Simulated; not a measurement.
# Which axis? Three views of Rb₂O₂

Rb₂O₂ in the orthorhombic space group Immm, a = 4.064 Å, b = 5.805 Å and c = 6.835 Å. Cell and atoms were relaxed with LDA.

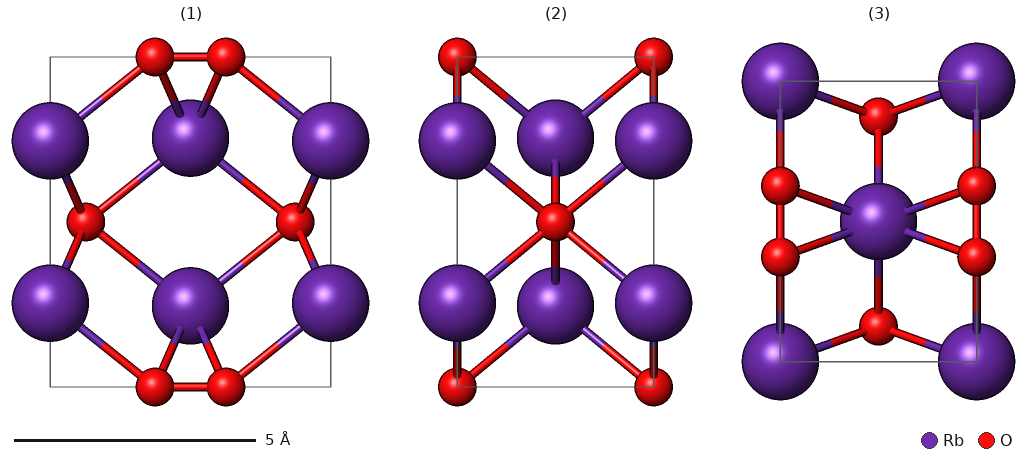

## Read from the plot

1. Panel (1) looks down which axis?
2. Panel (2) looks down which axis?
3. Panel (3) looks down which axis?

## Answers

1. Down a: its outline is spanned by b and c (5.81 by 6.83 Å), which the scale bar confirms.
2. Down b: its outline is spanned by a and c (4.06 by 6.83 Å), which the scale bar confirms.
3. Down c: its outline is spanned by a and b (4.06 by 5.81 Å), which the scale bar confirms.

Atoms that lie behind one another merge in such a view: the 20 balls drawn show at 12 places down a, 11 places down b and 11 places down c.

The run (cell relaxation, LDA, RbO, 4 atoms, k-mesh 8×8×8, cutoff 420 eV) took 9.5 s on 4 threads of Intel Xeon 6975P-C (Granite Rapids), shared host.
